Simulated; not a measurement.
# NS+ (singlet): one geometry, many settings at distance N1–S2 = 3.918 Å

Aim: run NS+ (singlet) at one geometry under a spread of methods and options, and see what each costs and gives.

Method: the settings change from run to run; program: unnamed code, Gaussian basis.

37 further runs of the same task are left out: 8 for a known fault of the program, 28 that didn't finish, 1 set aside as unsound or not needed. Runs told in other sessions of the task aren't counted.

## Step 1: What is computed

The geometry derives from a PBE0/def2-TZVP stationary point (not a proven minimum). One bond is set to the value named and the two fragments are kept rigid.

2 atoms, charge 1, spin multiplicity 1.

Atoms are counted from 1 here; the program's logs count them from 0.

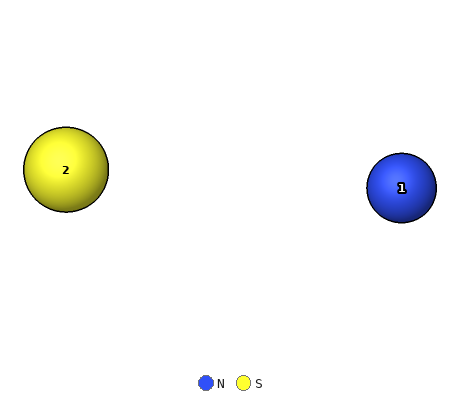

The geometry (nitrogen blue, sulfur yellow); atoms are numbered from 1 in the order of the file.

## Step 2: CCSD on UHF/STO-3G

Contents of in.yaml:

```yaml
crystal:
  periodic: [false, false, false]
  atoms:
    - {symbol: N, position_ang: [0.000000, 0.000000, 0.000000]}
    - {symbol: S, position_ang: [0.000000, 0.000000, 3.918000]}
basis:
  gaussian: {orbitals: STO-3G}
total_charge: 1
magnetization: {spin_polarized: true, initial_magnetization: 0}
correlation: {method: ccsd, electrons: outside_noble_gas}
```

Started as:

```console
$ dft run in.yaml --threads 1 --pin off --events-out ev --progress --plain --max-ram 2393MiB
```

The log of the run:

```text
Functional definition: HF
  name "HF"
  cite "Fock, Z. Phys. 61, 126 (1930) doi:10.1007/BF01340294"
  parent pbe
  exchange = exact_x
  correlation = 0
148 factors; integrals over basis functions are off by at most 3.2e-6 eV
mean field evaluation 1: about -12082.4164 eV, gradient 5.2e1 eV
mean field evaluation 2: about -12082.4164 eV, gradient 5.2e1 eV
mean field evaluation 4: about -12063.5243 eV, gradient 5.6e0 eV
mean field evaluation 8: about -12139.8648 eV, gradient 1.0e1 eV
mean field evaluation 16: about -12141.3676 eV, gradient 1.8e-6 eV
mean field evaluation 32: about -12149.7800 eV, gradient 1.7e-4 eV
mean field evaluation 64: about -12149.7805 eV, gradient 3.3e-2 eV
mean field evaluation 96: about -12149.7809 eV, gradient 1.7e-7 eV
mean field evaluation 128: about -12141.1066 eV, gradient 6.2e-2 eV
mean field evaluation 160: about -12147.9784 eV, gradient 1.4e0 eV
mean field evaluation 192: about -12149.7786 eV, gradient 1.3e-1 eV
mean field evaluation 224: about -12147.5350 eV, gradient 5.0e-1 eV
mean field evaluation 256: about -12147.6186 eV, gradient 7.7e-2 eV
mean field evaluation 288: about -12147.5879 eV, gradient 5.9e-1 eV
mean field evaluation 320: about -12146.3589 eV, gradient 2.0e0 eV
mean field -12153.79318656 eV, -446.6436614691 hartree, gradient 2.9e-7 eV, S^2 2.999744; 7 other end points of the search recorded, 0 dependent functions left out
determinant -12153.79318656 eV, -446.6436614691 hartree, with singles and doubles -12153.79394275 eV, -446.6436892585 hartree
determinant -12141.36763250 eV, -446.1870307798 hartree, with singles and doubles -12145.08708050 eV, -446.3237179726 hartree
6 core orbitals not correlated: weight in the atoms' cores, before any rotation towards them, 1.000 or more for the frozen orbitals, at most 0.000 for the correlated occupied ones
reference -12153.79318656 eV, -446.6436614691 hartree; 5, 5 occupied and 3, 3 virtual orbitals, 148 factors
second order -0.00037306 eV of doubles, -0.00000000 eV of singles
cycle   1  -0.00075619 eV  change    1.3e-9 eV  update   1.5e-5
cycle   2  -0.00075620 eV  change   -1.0e-8 eV  update   1.5e-5
cycle   3  -0.00075625 eV  change   -4.7e-8 eV  update   1.2e-5
Total energy: -12153.79394280 eV, -446.6436892606 hartree
```

Run time: 0.66 s. Hardware: 1 thread of Arm Neoverse V1, shared host.

From the report: ⟨S²⟩ of the determinant 3.000 (pure singlet: 0.00); correlation -0.0008 eV; T1 0.000; largest double amplitude 0.00. The determinant of CCSD (⟨S²⟩ 3.00) is far from a pure spin state, so its energy mixes those of several spin states; that is harmless only where they are near-degenerate.

## Step 3: CISD/6-31G

Contents of in.yaml:

```yaml
crystal:
  periodic: [false, false, false]
  atoms:
    - {symbol: N, position_ang: [0.000000, 0.000000, 0.000000]}
    - {symbol: S, position_ang: [0.000000, 0.000000, 3.918000]}
basis:
  gaussian: {orbitals: 6-31G}
total_charge: 1
hamiltonian: {pseudopotentials: {relativity: scalar}}
correlation: {active_space: {ras: {orbitals: [11, 0, 11], electrons: 22, max_holes: 2, max_particles: 2}, fixed_orbitals: true}}
scf: {lower_state_search: light}
output: {forces: true}
```

Same command.

The log of the run:

```text
Functional definition: HF
  name "HF"
  cite "Fock, Z. Phys. 61, 126 (1930) doi:10.1007/BF01340294"
  parent pbe
  exchange = exact_x
  correlation = 0
272 factors; integrals over basis functions are off by at most 3.4e-4 eV
mean field evaluation 1: about -12257.1966 eV, gradient 8.1e1 eV
mean field evaluation 2: about -12257.1994 eV, gradient 8.1e1 eV
mean field evaluation 4: about -12180.2182 eV, gradient 1.3e2 eV
mean field evaluation 8: about -12278.9570 eV, gradient 7.3e1 eV
mean field evaluation 16: about -12303.1176 eV, gradient 7.8e-2 eV
mean field evaluation 32: about -12303.3000 eV, gradient 5.7e-1 eV
mean field evaluation 64: about -12303.1178 eV, gradient 7.8e-7 eV
mean field evaluation 96: about -12303.6632 eV, gradient 1.3e-1 eV
mean field evaluation 128: about -12303.5886 eV, gradient 7.2e-1 eV
mean field evaluation 160: about -12303.2409 eV, gradient 4.6e0 eV
mean field evaluation 192: about -12303.0151 eV, gradient 2.3e-1 eV
mean field evaluation 224: about -12303.6747 eV, gradient 2.7e-2 eV
mean field evaluation 256: about -12300.8890 eV, gradient 1.1e1 eV
mean field evaluation 288: about -12303.6608 eV, gradient 8.7e-4 eV
mean field evaluation 320: about -12303.0742 eV, gradient 3.0e-3 eV
mean field evaluation 352: about -12303.1176 eV, gradient 8.6e-2 eV
mean field -12303.67462659 eV, -452.1517027970 hartree, gradient 1.0e-8 eV, S^2 0.000000; 27 other end points of the search recorded, 0 dependent functions left out
reference -12303.67462659 eV, -452.1517027970 hartree; 11, 11 occupied and 11, 11 virtual orbitals, 272 factors
state -12309.04117605 eV, -452.3489198521 hartree
the calculation of the forces begins
Total energy: -12309.04117605 eV, -452.3489198521 hartree
Relativity: scalar
Atom 0 at     0.000000     0.000000     0.000000 Å, force    -0.000000    -0.000000     0.617023 eV/Å
Atom 1 at     0.000000     0.000000     3.918000 Å, force     0.000000     0.000000    -0.617023 eV/Å
Dipole moment:     0.000000    -0.000000    -1.836023 e Å
```

It took 2.1 s on 1 thread of Arm Neoverse V1, shared host.

From the report: 6,018 determinants.

## Step 4: HF/6-31G

Contents of in.yaml:

```yaml
crystal:
  periodic: [false, false, false]
  atoms:
    - {symbol: N, position_ang: [0.000000, 0.000000, 0.000000]}
    - {symbol: S, position_ang: [0.000000, 0.000000, 3.918000]}
basis:
  gaussian: {orbitals: 6-31G}
total_charge: 1
magnetization: {spin_polarized: false}
hamiltonian: {xc: hf}
output: {orbitals: {seedname: orbitals}}
```

The command is unchanged.

The log of the run:

```text
Functional definition: HF
  name "HF"
  cite "Fock, Z. Phys. 61, 126 (1930) doi:10.1007/BF01340294"
  parent pbe
  exchange = exact_x
  correlation = 0
272 factors; integrals over basis functions are off by at most 3.4e-4 eV
mean field evaluation 1: about -12230.1052 eV, gradient 8.1e1 eV
mean field evaluation 2: about -12230.1080 eV, gradient 8.1e1 eV
mean field evaluation 4: about -12153.0833 eV, gradient 1.3e2 eV
mean field evaluation 8: about -12251.7737 eV, gradient 7.3e1 eV
mean field evaluation 16: about -12276.1035 eV, gradient 7.6e-2 eV
mean field evaluation 32: about -12276.4462 eV, gradient 4.5e-1 eV
mean field evaluation 64: about -12276.6583 eV, gradient 2.8e-1 eV
mean field evaluation 96: about -12276.3095 eV, gradient 2.3e-1 eV
mean field evaluation 128: about -12276.6525 eV, gradient 4.4e-1 eV
mean field evaluation 160: about -12275.4290 eV, gradient 1.2e1 eV
mean field evaluation 192: about -12263.4735 eV, gradient 1.0e1 eV
mean field evaluation 224: about -12220.7361 eV, gradient 9.1e1 eV
mean field evaluation 256: about -12276.0860 eV, gradient 5.0e-1 eV
mean field -12276.66108660 eV, -451.1589735127 hartree, gradient 6.9e-6 eV, S^2 0.000000; 9 other end points of the search recorded, 0 dependent functions left out
reference -12276.66108660 eV, -451.1589735127 hartree; 11, 11 occupied and 11, 11 virtual orbitals, 272 factors
Total energy: -12276.66108660 eV, -451.1589735127 hartree
```

Wall time 0.36 s (1 thread of Arm Neoverse V1, shared host).

## Step 5: MRCISD+Q(relaxed)(4,4)/6-31G

in.yaml, as its differences from that of step 4:

```diff
@@ -8,4 +8,2 @@
 total_charge: 1
-magnetization: {spin_polarized: false}
-hamiltonian: {xc: hf}
-output: {orbitals: {seedname: orbitals}}
+correlation: {method: fic_mrcisd_q_relaxed, electrons: outside_noble_gas, active_space: {window: {electrons: 4, orbitals: 4}}}
```

The command is unchanged.

The log of the run:

```text
Functional definition: HF
  name "HF"
  cite "Fock, Z. Phys. 61, 126 (1930) doi:10.1007/BF01340294"
  parent pbe
  exchange = exact_x
  correlation = 0
272 factors; integrals over basis functions are off by at most 3.4e-4 eV
mean field evaluation 1: about -12230.1052 eV, gradient 8.1e1 eV
mean field evaluation 2: about -12230.1080 eV, gradient 8.1e1 eV
mean field evaluation 4: about -12153.0833 eV, gradient 1.3e2 eV
mean field evaluation 8: about -12251.7737 eV, gradient 7.3e1 eV
mean field evaluation 16: about -12276.1035 eV, gradient 7.6e-2 eV
mean field evaluation 32: about -12276.2860 eV, gradient 5.8e-1 eV
mean field evaluation 64: about -12276.6518 eV, gradient 6.6e-1 eV
mean field evaluation 96: about -12276.6612 eV, gradient 4.8e-2 eV
mean field evaluation 128: about -12276.6611 eV, gradient 3.9e-2 eV
mean field evaluation 160: about -12276.6611 eV, gradient 3.6e-2 eV
mean field evaluation 192: about -12276.2529 eV, gradient 9.9e-1 eV
mean field evaluation 224: about -12274.6943 eV, gradient 1.0e1 eV
mean field evaluation 256: about -12276.6472 eV, gradient 6.9e-4 eV
mean field evaluation 288: about -12276.0605 eV, gradient 2.4e-3 eV
mean field evaluation 320: about -12276.6609 eV, gradient 5.7e-2 eV
mean field -12276.66108660 eV, -451.1589735127 hartree, gradient 5.6e-7 eV, S^2 0.000000; 24 other end points of the search recorded, 0 dependent functions left out; unrestricted orbitals would lower it
[... 1 line left out ...]
state -12282.06377675 eV, -451.3575187138 hartree
contracted CI cycle   1: correlation 0.00000000 eV, 0.0000000000 hartree, residual 9.89e0 eV
contracted CI cycle   2: correlation -2.09774018 eV, -0.0770905298 hartree, residual 4.52e0 eV
contracted CI cycle   3: correlation -3.37542538 eV, -0.1240445946 hartree, residual 4.26e0 eV
contracted CI cycle   4: correlation -0.36049906 eV, -0.0132480960 hartree, residual 5.18e0 eV
contracted CI cycle   5: correlation -0.99530043 eV, -0.0365766161 hartree, residual 1.85e0 eV
contracted CI cycle   6: correlation -1.05714710 eV, -0.0388494392 hartree, residual 9.19e-1 eV
contracted CI cycle   7: correlation -1.08883094 eV, -0.0400137990 hartree, residual 1.60e0 eV
contracted CI cycle   8: correlation -1.05715813 eV, -0.0388498449 hartree, residual 7.51e-1 eV
contracted CI cycle   9: correlation -1.06738838 eV, -0.0392257993 hartree, residual 2.25e-1 eV
contracted CI cycle  10: correlation -1.06846655 eV, -0.0392654214 hartree, residual 1.63e-1 eV
contracted CI cycle  11: correlation -1.07035978 eV, -0.0393349962 hartree, residual 5.93e-1 eV
contracted CI cycle  12: correlation -1.06813924 eV, -0.0392533929 hartree, residual 1.47e-1 eV
contracted CI cycle  13: correlation -1.06854548 eV, -0.0392683222 hartree, residual 6.51e-2 eV
contracted CI cycle  14: correlation -1.06875822 eV, -0.0392761401 hartree, residual 6.38e-2 eV
contracted CI cycle  15: correlation -1.06900397 eV, -0.0392851711 hartree, residual 1.70e-1 eV
contracted CI cycle  16: correlation -1.06863401 eV, -0.0392715754 hartree, residual 1.14e-1 eV
contracted CI cycle  17: correlation -1.06883267 eV, -0.0392788762 hartree, residual 5.03e-2 eV
contracted CI cycle  18: correlation -1.06889548 eV, -0.0392811842 hartree, residual 2.96e-2 eV
contracted CI cycle  19: correlation -1.06893579 eV, -0.0392826656 hartree, residual 4.12e-2 eV
contracted CI cycle  20: correlation -1.06887643 eV, -0.0392804842 hartree, residual 6.74e-2 eV
contracted CI cycle  21: correlation -1.06892037 eV, -0.0392820990 hartree, residual 2.36e-2 eV
contracted CI cycle  22: correlation -1.06893406 eV, -0.0392826022 hartree, residual 1.91e-2 eV
contracted CI cycle  23: correlation -1.06894536 eV, -0.0392830173 hartree, residual 1.66e-2 eV
contracted CI cycle  24: correlation -1.06897085 eV, -0.0392839541 hartree, residual 6.18e-2 eV
contracted CI cycle  25: correlation -1.06894551 eV, -0.0392830230 hartree, residual 1.56e-2 eV
contracted CI cycle  26: correlation -1.06895030 eV, -0.0392831989 hartree, residual 7.81e-3 eV
[... 307 lines left out ...]
contracted CI cycle   3: correlation -2.32646838 eV, -0.0854961359 hartree, residual 1.81e0 eV
contracted CI cycle   4: correlation -2.44143131 eV, -0.0897209460 hartree, residual 1.11e0 eV
contracted CI cycle   5: correlation -2.49928050 eV, -0.0918468644 hartree, residual 1.01e0 eV
contracted CI cycle   6: correlation -2.54541636 eV, -0.0935423258 hartree, residual 8.62e-1 eV
contracted CI cycle   7: correlation -2.56369867 eV, -0.0942141884 hartree, residual 6.14e-1 eV
contracted CI cycle   8: correlation -2.57454104 eV, -0.0946126382 hartree, residual 3.62e-1 eV
contracted CI cycle   9: correlation -2.58245904 eV, -0.0949036191 hartree, residual 4.82e-1 eV
contracted CI cycle  10: correlation -2.54802389 eV, -0.0936381507 hartree, residual 1.35e0 eV
contracted CI cycle  11: correlation -2.56721690 eV, -0.0943434809 hartree, residual 2.61e-1 eV
contracted CI cycle  12: correlation -2.56867977 eV, -0.0943972404 hartree, residual 1.95e-1 eV
contracted CI cycle  13: correlation -2.57031193 eV, -0.0944572214 hartree, residual 2.11e-1 eV
contracted CI cycle  14: correlation -2.57346965 eV, -0.0945732653 hartree, residual 2.26e-1 eV
contracted CI cycle  15: correlation -2.57473646 eV, -0.0946198198 hartree, residual 1.40e-1 eV
contracted CI cycle  16: correlation -2.57524495 eV, -0.0946385064 hartree, residual 7.31e-2 eV
contracted CI cycle  17: correlation -2.57544587 eV, -0.0946458901 hartree, residual 5.55e-2 eV
contracted CI cycle  18: correlation -2.57555606 eV, -0.0946499394 hartree, residual 5.24e-2 eV
contracted CI cycle  19: correlation -2.57574041 eV, -0.0946567142 hartree, residual 8.40e-2 eV
contracted CI cycle  20: correlation -2.57491105 eV, -0.0946262356 hartree, residual 2.03e-1 eV
contracted CI cycle  21: correlation -2.57538758 eV, -0.0946437480 hartree, residual 4.83e-2 eV
contracted CI cycle  22: correlation -2.57546283 eV, -0.0946465132 hartree, residual 4.16e-2 eV
contracted CI cycle  23: correlation -2.57551593 eV, -0.0946484647 hartree, residual 3.85e-2 eV
contracted CI cycle  24: correlation -2.57557156 eV, -0.0946505092 hartree, residual 3.10e-2 eV
contracted CI cycle  25: correlation -2.57559939 eV, -0.0946515319 hartree, residual 2.22e-2 eV
contracted CI cycle  26: correlation -2.57561470 eV, -0.0946520945 hartree, residual 1.50e-2 eV
contracted CI cycle  27: correlation -2.57562157 eV, -0.0946523469 hartree, residual 9.96e-3 eV
contracted CI cycle  28: correlation -2.57562490 eV, -0.0946524692 hartree, residual 6.41e-3 eV
contracted CI cycle  29: correlation -2.57562708 eV, -0.0946525492 hartree, residual 7.46e-3 eV
contracted CI cycle  30: correlation -2.57563159 eV, -0.0946527153 hartree, residual 1.67e-2 eV
contracted CI cycle  31: correlation -2.57561958 eV, -0.0946522737 hartree, residual 1.59e-2 eV
contracted CI cycle  32: correlation -2.57562385 eV, -0.0946524308 hartree, residual 6.32e-3 eV
contracted CI cycle  33: correlation -2.57562481 eV, -0.0946524659 hartree, residual 4.72e-3 eV
contracted CI cycle  34: correlation -2.57562546 eV, -0.0946524897 hartree, residual 3.70e-3 eV
contracted CI cycle  35: correlation -2.57562583 eV, -0.0946525035 hartree, residual 2.85e-3 eV
contracted CI cycle  36: correlation -2.57562599 eV, -0.0946525092 hartree, residual 1.37e-3 eV
contracted CI cycle  37: correlation -2.57562604 eV, -0.0946525110 hartree, residual 6.21e-4 eV
contracted CI cycle  38: correlation -2.57562605 eV, -0.0946525116 hartree, residual 5.96e-4 eV
contracted CI cycle  39: correlation -2.57562607 eV, -0.0946525123 hartree, residual 7.39e-4 eV
contracted CI cycle  40: correlation -2.57562612 eV, -0.0946525140 hartree, residual 1.34e-3 eV
contracted CI cycle  41: correlation -2.57562591 eV, -0.0946525065 hartree, residual 3.41e-3 eV
contracted CI cycle  42: correlation -2.57562604 eV, -0.0946525113 hartree, residual 8.16e-4 eV
contracted CI cycle  43: correlation -2.57562606 eV, -0.0946525119 hartree, residual 4.83e-4 eV
contracted CI cycle  44: correlation -2.57562607 eV, -0.0946525122 hartree, residual 3.05e-4 eV
contracted CI cycle  45: correlation -2.57562607 eV, -0.0946525123 hartree, residual 3.21e-4 eV
contracted CI cycle  46: correlation -2.57562608 eV, -0.0946525125 hartree, residual 2.86e-4 eV
contracted CI cycle  47: correlation -2.57562608 eV, -0.0946525125 hartree, residual 1.82e-4 eV
state -12279.77435257 eV, -451.2733839268 hartree; corrected -12283.02257511 eV, -451.3927539035 hartree
state -12280.29420453 eV, -451.2924881341 hartree; corrected -12283.77157085 eV, -451.4202789894 hartree
the orbitals are reached from a further start. From the first start the search ends at -12282.06377675 eV, -451.3575187138 hartree
WARN: the results are in doubt because another end's mean lies 1.770 eV lower, and its corrected mean 0.149 eV higher
Total energy: -12283.77157085 eV, -451.4202789894 hartree
In doubt: another end's mean lies 1.770 eV lower, and its corrected mean 0.149 eV higher
```

Wall time 9 s (1 thread of Arm Neoverse V1, shared host).

From the report: 18 determinants; active occupations 1.97, 1.01, 0.99, 0.03. The program marks this result as in doubt; its last lines say why.

## Step 6: MP2 on RHF/cc-pVTZ-DK

Contents of in.yaml:

```yaml
crystal:
  periodic: [false, false, false]
  atoms:
    - {symbol: N, position_ang: [0.000000, 0.000000, 0.000000]}
    - {symbol: S, position_ang: [0.000000, 0.000000, 3.918000]}
basis:
  gaussian: {orbitals: cc-pVTZ-DK, fitting: {mean_field: def2-universal-jkfit}}
total_charge: 1
magnetization: {spin_polarized: false}
correlation: {method: mp2, electrons: outside_noble_gas}
accuracy: high
output: {forces: true}
```

The command is unchanged.

The log of the run:

```text
Functional definition: HF
  name "HF"
  cite "Fock, Z. Phys. 61, 126 (1930) doi:10.1007/BF01340294"
  parent pbe
  exchange = exact_x
  correlation = 0
205 factors; integrals over basis functions are off by at most 4.4e-1 eV
mean field evaluation 1: about -12279.7331 eV, gradient 7.7e1 eV
mean field evaluation 2: about -12151.2077 eV, gradient 1.8e2 eV
mean field evaluation 4: about -12275.6207 eV, gradient 1.1e2 eV
mean field evaluation 8: about -12307.6814 eV, gradient 1.7e0 eV
mean field evaluation 16: about -12307.7688 eV, gradient 1.3e0 eV
mean field evaluation 32: about -12308.0044 eV, gradient 6.2e0 eV
mean field evaluation 64: about -12308.3146 eV, gradient 9.6e-1 eV
mean field evaluation 96: about -12307.5869 eV, gradient 7.7e-1 eV
mean field evaluation 128: about -12308.3270 eV, gradient 1.8e-1 eV
mean field evaluation 160: about -12307.9882 eV, gradient 1.9e-3 eV
mean field evaluation 192: about -12307.3000 eV, gradient 6.0e0 eV
mean field evaluation 224: about -12307.7988 eV, gradient 4.8e0 eV
mean field evaluation 256: about -12308.3276 eV, gradient 3.4e-3 eV
mean field evaluation 288: about -12307.6353 eV, gradient 4.8e0 eV
mean field evaluation 320: about -12308.3206 eV, gradient 4.8e-1 eV
mean field -12308.32760175 eV, -452.3226964803 hartree, gradient 1.7e-8 eV, S^2 0.000000; 29 other end points of the search recorded, 0 dependent functions left out; unrestricted orbitals would lower it
unrestricted determinant -12315.57474898 eV, -452.5890242286 hartree, S^2 3.0509
6 core orbitals not correlated: weight in the atoms' cores, before any rotation towards them, 1.000 or more for the frozen orbitals, at most 0.000 for the correlated occupied ones
reference -12308.32760175 eV, -452.3226964803 hartree; 5, 5 occupied and 53, 53 virtual orbitals, 205 factors
second order -6.95839333 eV of doubles, -0.00000000 eV of singles
the calculation of the forces begins
WARN: the method's energy lies above the unrestricted determinant's, so it is not that of the lowest state
Total energy: -12315.28599509 eV, -452.5784127187 hartree
Relativity: scalar
Atom 0 at     0.000000     0.000000     0.000000 Å, force     0.000000    -0.000000     0.851924 eV/Å
Atom 1 at     0.000000     0.000000     3.918000 Å, force    -0.000000     0.000000    -0.851924 eV/Å
Dipole moment:     0.000000     0.000000     0.335981 e Å
```

Run time: 4.2 s. Hardware: 1 thread of Arm Neoverse V1, shared host.

The report marks this result as in doubt.

(Continued in part 2 of 2.)
